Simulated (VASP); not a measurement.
# PbSe (Clausthalite): structure and properties in VASP, part 2 of 3

What structure does PbSe (Clausthalite) take at this level, and what are its properties? The start is a cell from a database of measured crystal structures.

VASP 6.6.1; PBE with D3(BJ); plane waves and PAW (Pb_d, Se).

So far, gap on the k-mesh (eV): step 2 (relaxing cell and atoms (PBE + D3(BJ))) 0.308. The relaxed cell has a = 6.131 Å (conventional setting).

## 4. Bands along the symmetry lines (PBE + D3(BJ))

Levels along the symmetry lines show where the bands peak and cross; KPOINTS_OPT computes them in the converged potential.

The input, INCAR:

```
SYSTEM = PbSe
PREC = Accurate
ENCUT = 400
EDIFF = 1E-06
NELM = 100
ISMEAR = 0
SIGMA = 0.05
LREAL = .FALSE.
ALGO = Normal
GGA = PE
IVDW = 12
NBANDS = 22
LORBIT = 11
LWAVE = .FALSE.
LCHARG = .FALSE.
KPAR = 2
```

The input, POSCAR:

```
PbSe
1.0
    0.0000000000      3.0653755979      3.0653755979
    3.0653755979      0.0000000000      3.0653755979
    3.0653755979      3.0653755979      0.0000000000
Pb Se
1 1
Direct
    0.0000000000      0.0000000000      0.0000000000
    0.5000000000      0.5000000000      0.5000000000
```

The input, KPOINTS:

```
Automatic mesh
0
Gamma
6 6 6
0 0 0
```

The input, KPOINTS_OPT:

```
Line mode
16
Line-mode
Reciprocal
  0.00000000   0.00000000   0.00000000 GAMMA
  0.50000000   0.00000000   0.50000000 X

  0.50000000   0.00000000   0.50000000 X
  0.50000000   0.25000000   0.75000000 W

  0.50000000   0.25000000   0.75000000 W
  0.37500000   0.37500000   0.75000000 K

  0.37500000   0.37500000   0.75000000 K
  0.00000000   0.00000000   0.00000000 GAMMA

  0.00000000   0.00000000   0.00000000 GAMMA
  0.50000000   0.50000000   0.50000000 L

  0.50000000   0.50000000   0.50000000 L
  0.62500000   0.25000000   0.62500000 U

  0.62500000   0.25000000   0.62500000 U
  0.50000000   0.25000000   0.75000000 W

  0.50000000   0.25000000   0.75000000 W
  0.50000000   0.50000000   0.50000000 L

  0.50000000   0.50000000   0.50000000 L
  0.37500000   0.37500000   0.75000000 K

  0.62500000   0.25000000   0.62500000 U
  0.50000000   0.00000000   0.50000000 X
```

The projector-augmented-wave data sets are Pb_d and Se (PBE family, release 64).

Command:

```
> mpirun -np 2 vasp_std
```

The program printed:

```text
[... set-up lines as in an earlier step ...]
 entering main loop
       N       E                     dE             d eps       ncg     rms          rms(c)
DAV:   1     0.157638679205E+03    0.15764E+03   -0.78221E+03   704   0.772E+02
DAV:   2     0.374717406438E+01   -0.15389E+03   -0.14324E+03   778   0.248E+02
DAV:   3    -0.818271915067E+01   -0.11930E+02   -0.11853E+02   882   0.742E+01
DAV:   4    -0.846490221276E+01   -0.28218E+00   -0.28205E+00   824   0.119E+01
DAV:   5    -0.847450365943E+01   -0.96014E-02   -0.96011E-02   992   0.224E+00    0.277E+00
DAV:   6    -0.818640882506E+01    0.28809E+00   -0.56562E-01  1080   0.444E+00    0.158E+00
DAV:   7    -0.818198276812E+01    0.44261E-02   -0.11170E-01   898   0.130E+00    0.855E-01
DAV:   8    -0.818530455108E+01   -0.33218E-02   -0.11625E-02   840   0.932E-01    0.141E-01
DAV:   9    -0.818489840210E+01    0.40615E-03   -0.24584E-03  1084   0.390E-01    0.521E-02
DAV:  10    -0.818494607171E+01   -0.47670E-04   -0.25930E-04   860   0.717E-02    0.205E-02
DAV:  11    -0.818495823206E+01   -0.12160E-04   -0.54669E-05   862   0.566E-02    0.124E-02
DAV:  12    -0.818495803697E+01    0.19508E-06   -0.29323E-06   944   0.106E-02
   1 F= -.89180576E+01 E0= -.89180576E+01  d E =-.797330E-07
 Start KPOINTS_OPT (optional k-point list driver)
k-point batch [1-16\160]
       N       E                     dE             ncg
DAV:   1     0.817462395828E+03   -0.42496E+04      704
DAV:   2    -0.177403807594E+04   -0.25915E+04      770
DAV:   3    -0.196894458343E+04   -0.19491E+03      830
DAV:   4    -0.197374957285E+04   -0.48050E+01      866
DAV:   5    -0.197392856254E+04   -0.17899E+00     1006
DAV:   6    -0.197393306059E+04   -0.44980E-02      930
DAV:   7    -0.197393313705E+04   -0.76456E-04     1032
DAV:   8    -0.197393313748E+04   -0.43214E-06      664
[...]
k-point batch [145-160\160]
       N       E                     dE             ncg
DAV:   1     0.531737451911E+03   -0.88075E+04      718
DAV:   2    -0.187383196629E+04   -0.24056E+04      784
DAV:   3    -0.206113115501E+04   -0.18730E+03      894
DAV:   4    -0.206569279292E+04   -0.45616E+01      860
DAV:   5    -0.206585508272E+04   -0.16229E+00      968
DAV:   6    -0.206586343159E+04   -0.83489E-02      960
DAV:   7    -0.206586362456E+04   -0.19297E-03     1020
DAV:   8    -0.206586362567E+04   -0.11101E-05      760
DAV:   9    -0.206586362584E+04   -0.16621E-06      582
```

It took 25 s on 2 MPI ranks of Intel Xeon 6975P-C (Granite Rapids), shared host; peak memory 0.33 GiB.

Parts of OUTCAR (step 4):

```text
The static configuration has the point symmetry O_h .

 Found     16 irreducible k-points:

   k-points           NKPTS =     16   k-points in BZ     NKDIM =     16   number of bands    NBANDS=     22

   NELECT =      20.0000    total number of electrons

 E-fermi :   5.1603

 k-point     1 :       0.0000    0.0000    0.0000
  band No.  band energies     occupation
    ...
      6      -8.5461      2.00000
      7      -1.3008      2.00000
      8       3.1517      2.00000
      9       3.1517      2.00000
     10       3.1517      2.00000
     11       9.7129      0.00000
     12       9.7129      0.00000
     13       9.7129      0.00000
     14      11.5369      0.00000
     15      11.5369      0.00000
    ...

 k-point     2 :       0.1667    0.0000    0.0000
  band No.  band energies     occupation
    ...
      6      -8.3407      2.00000
      7      -1.9480      2.00000
      8       3.2239      2.00000
      9       3.2239      2.00000
     10       3.5950      2.00000
     11       8.1410      0.00000
     12       8.6701      0.00000
     13       8.6701      0.00000
     14      11.3405      0.00000
     15      12.1127      0.00000
    ...

 Edisp (eV)   -0.73310

  Total      -0.00398    -0.00398    -0.00398     0.00000     0.00000    -0.00000
  in kB      -0.11060    -0.11060    -0.11060     0.00000     0.00000    -0.00000
  external pressure =       -0.11 kB  Pullay stress =        0.00 kB

 POSITION                                       TOTAL-FORCE (eV/Angst)
 -----------------------------------------------------------------------------------
      0.00000      0.00000      0.00000        -0.000000     -0.000000     -0.000000
      3.06538      3.06538      3.06538         0.000000      0.000000      0.000000
 -----------------------------------------------------------------------------------
    total drift:                               -0.000000      0.000000      0.000000

  FREE ENERGIE OF THE ION-ELECTRON SYSTEM (eV)
  ---------------------------------------------------
  free  energy   TOTEN  =        -8.9180576239 eV

  energy  without entropy=       -8.9180575441  energy(sigma->0) =       -8.91805758

[... 8 parts as in an earlier step ...]

[... 5 further parts left out ...]
```

Spin-orbit coupling is off here; with elements this heavy it splits and shifts levels by tenths of an eV or more.

Numbers from this step:

| Quantity | Value |
| --- | --- |
| bands | 22 |
| pressure | -0.01106 GPa |
| least gap on mesh and path | 0.3078 eV |
| least direct gap on mesh and path | 0.3078 eV |
| conduction bottom at k | 0.5, 0.5, 0.5 |
| least direct gap at k | 0.5, 0.5, 0.5 |

The electronic bands at the labelled points (eV, zero at the valence-band top; v1 is the highest filled band, c1 the lowest empty one):

```
    point     v4     v3     v2     v1    c1    c2    c3    c4
        Γ  -6.31  -1.85  -1.85  -1.85  4.71  4.71  4.71  6.53
        X  -7.37  -4.94  -3.20  -3.20  3.72  5.60  5.60  6.03
        W  -8.00  -4.19  -4.19  -0.78  1.90  4.95  4.95  7.72
        K  -8.02  -4.54  -2.70  -2.37  3.39  4.01  5.43  5.83
        Γ  -6.31  -1.85  -1.85  -1.85  4.71  4.71  4.71  6.53
        L  -8.77  -1.45  -1.45   0.00  0.31  1.71  1.71  8.55
        U  -8.02  -4.54  -2.70  -2.37  3.39  4.01  5.43  5.83
        W  -8.00  -4.19  -4.19  -0.78  1.90  4.95  4.95  7.72
        L  -8.77  -1.45  -1.45   0.00  0.31  1.71  1.71  8.55
        K  -8.02  -4.54  -2.70  -2.37  3.39  4.01  5.43  5.83
jump to U  -8.02  -4.54  -2.70  -2.37  3.39  4.01  5.43  5.83
        X  -7.37  -4.94  -3.20  -3.20  3.72  5.60  5.60  6.03
```

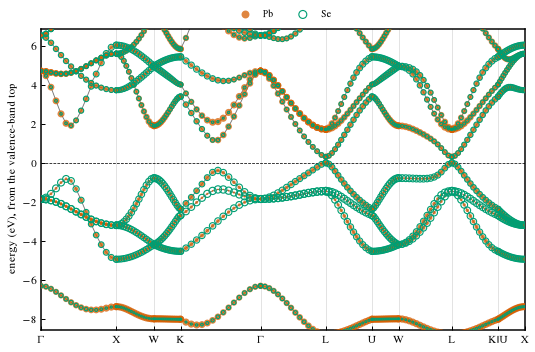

Electronic bands along the path; dots are coloured as in the legend, and their area grows with the weight.

The path finds the gap of the mesh within 0.02 eV, so the mesh comes close to both band edges.

## 5. Density of states (PBE + D3(BJ))

Here the states are counted by energy and projected on the atoms. The mesh is finer than in the run before.

Edit INCAR of step 4 so:

```diff
@@ -5,3 +5,3 @@
 NELM = 100
-ISMEAR = 0
+ISMEAR = -5
 SIGMA = 0.05
@@ -16 +16,2 @@
 KPAR = 2
+NEDOS = 2001
```

POSCAR is that of step 4.

The input, KPOINTS:

```
Automatic mesh
0
Gamma
9 9 9
0 0 0
```

Command:

```
> mpirun -np 2 vasp_std
```

The program printed:

```text
[... set-up lines as in an earlier step ...]
 entering main loop
       N       E                     dE             d eps       ncg     rms          rms(c)
DAV:   1     0.157112425326E+03    0.15711E+03   -0.78656E+03  1564   0.765E+02
DAV:   2     0.334536790900E+01   -0.15377E+03   -0.14613E+03  1618   0.243E+02
DAV:   3    -0.818653493775E+01   -0.11532E+02   -0.11439E+02  1896   0.733E+01
DAV:   4    -0.846354844299E+01   -0.27701E+00   -0.27684E+00  1842   0.119E+01
DAV:   5    -0.847324078718E+01   -0.96923E-02   -0.96919E-02  2094   0.226E+00    0.277E+00
DAV:   6    -0.818354780669E+01    0.28969E+00   -0.56632E-01  2398   0.446E+00    0.158E+00
DAV:   7    -0.817896867035E+01    0.45791E-02   -0.11093E-01  1946   0.130E+00    0.850E-01
DAV:   8    -0.818233615907E+01   -0.33675E-02   -0.11495E-02  1804   0.928E-01    0.135E-01
DAV:   9    -0.818195765948E+01    0.37850E-03   -0.23763E-03  2370   0.384E-01    0.525E-02
DAV:  10    -0.818200253030E+01   -0.44871E-04   -0.25390E-04  1804   0.710E-02    0.202E-02
DAV:  11    -0.818201519650E+01   -0.12666E-04   -0.54041E-05  1912   0.565E-02    0.130E-02
DAV:  12    -0.818201492419E+01    0.27231E-06   -0.27971E-06  2000   0.998E-03
   1 F= -.89151145E+01 E0= -.89151145E+01  d E =0.000000E+00
```

It took 6.2 s on 2 MPI ranks; peak memory 0.33 GiB; 11 s of CPU time.

OUTCAR, selected parts (step 5):

```text
   k-points           NKPTS =     35   k-points in BZ     NKDIM =     35   number of bands    NBANDS=     22

   NELECT =      20.0000    total number of electrons

 E-fermi :   4.8393

 k-point     1 :       0.0000    0.0000    0.0000
  band No.  band energies     occupation
    ...
      6      -8.5436      2.00000
      7      -1.2999      2.00000
      8       3.1540      2.00000
      9       3.1540      2.00000
     10       3.1540      2.00000
     11       9.7131      0.00000
     12       9.7131      0.00000
     13       9.7131      0.00000
     14      11.5377      0.00000
     15      11.5377      0.00000
    ...

 Edisp (eV)   -0.73310

  Total       0.00627     0.00627     0.00627    -0.00000     0.00000     0.00000
  in kB       0.17434     0.17434     0.17434    -0.00000     0.00000     0.00000
  external pressure =        0.17 kB  Pullay stress =        0.00 kB

 POSITION                                       TOTAL-FORCE (eV/Angst)
 -----------------------------------------------------------------------------------
      0.00000      0.00000      0.00000         0.000000      0.000000      0.000000
      3.06538      3.06538      3.06538        -0.000000      0.000000     -0.000000
 -----------------------------------------------------------------------------------
    total drift:                               -0.000000      0.000000      0.000000

  FREE ENERGIE OF THE ION-ELECTRON SYSTEM (eV)
  ---------------------------------------------------
  free  energy   TOTEN  =        -8.9151145111 eV

  energy  without entropy=       -8.9151145111  energy(sigma->0) =       -8.91511451

[... 6 parts as in an earlier step ...]

[... 10 further parts left out ...]
```

This step gave:

```yaml
irreducible_k_points: 35
free_energy_toten: -8.915 eV
fermi_energy: 4.839 eV
pressure: 0.01743 GPa
valence_top_at_k: 0.4444, 0, 0
conduction_bottom_at_k: 0.4444, 0, 0
least_direct_gap_at_k: 0.4444, 0, 0
gap_on_the_k_mesh: 0.6988 eV
least_direct_gap_on_the_k_mesh: 0.6988 eV
```

The density of states has structure finer than the step of the table below, so its rows give means over 1 eV, whole bins alone (the curve runs from -12.0 to 8.52 eV). Peaks (eV: height): total -8.1: 2.40, -1.7: 2.24, -0.7: 2.34, 4.4: 3.43; Se p -8.1: 0.119, -1.7: 0.964, -0.7: 0.971, 4.4: 0.683; Pb p -2.8: 0.219, 1.8: 0.428, 4.4: 0.843; Pb s -7.9: 1.43, -0.7: 0.276; Se s -7.5: 0.12, -0.7: 0.0156, 1.8: 0.0805.

States under -12.0 eV and over 8.5 eV are left out. Density of states against energy, zero at the valence-band top; means over each step; values in states/eV/cell:

```
energy (eV)   total     Se p     Pb p     Pb s     Se s
        -10       0        0        0        0        0
         -9  0.0173  0.00109   1.3e-5  0.00974   2.2e-4
         -8    1.60   0.0757  0.00301    0.943   0.0653
         -7   0.369   0.0129   8.4e-4    0.207   0.0514
         -6  0.0143   2.3e-4   1.6e-5  0.00787  0.00336
         -5  0.0302  0.00778  0.00402   3.5e-4   1.4e-5
         -4   0.678    0.192   0.0857  0.00815  0.00182
         -3    1.59    0.538    0.177   0.0188  0.00613
         -2    2.01    0.814    0.160   0.0441  0.00851
         -1    1.54    0.631   0.0778    0.153  0.00984
          0   0.164   0.0608  0.00847   0.0260  0.00180
          1   0.241   0.0213   0.0646  0.00366   0.0168
          2    1.21    0.103    0.399   0.0116   0.0541
          3    1.36    0.170    0.459   0.0157   0.0206
          4    1.93    0.350    0.523   0.0172  0.00831
          5    1.22    0.307    0.276  0.00656  0.00290
          6   0.859    0.100    0.173  0.00409  0.00288
          7   0.983   0.0284    0.131  0.00418  0.00495
          8   0.718   0.0188   0.0487  0.00308  0.00249
```

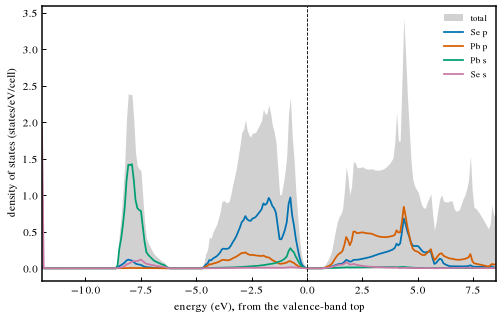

Density of states, plotted against energy.

The gap on this mesh is 0.70 eV, over the 0.31 eV of the band run, since this mesh misses a band edge. In the top eV of the valence band the largest shares in the PAW spheres are Se p 40 % and Pb s 13 %; in the lowest eV of the conduction band, Pb p 28 %, Se p 9 % and Se s 7 %. The rest lies in smaller channels or between the spheres.

(Continued in part 3 of 3.)

[Lines on the potential files, build, host, timing and source positions are cut from VASP's logs without a mark.]

[Logs are printed without paths, hosts, clocks, repeated set-up lines and the standing remarks that a program may print on its own settings, such as how far it seeks lower states.]

[Hosts, paths, dates, database ids (printed as entryN), source tags and the programs' standing remarks are cut or masked in the printed files.]

[A measured line is paired with the nearest computed mode of its activity, which favours agreement.]

[In band tables of VASP the shares of atoms and orbitals are scaled to a sum of 1 inside the atoms' spheres.]
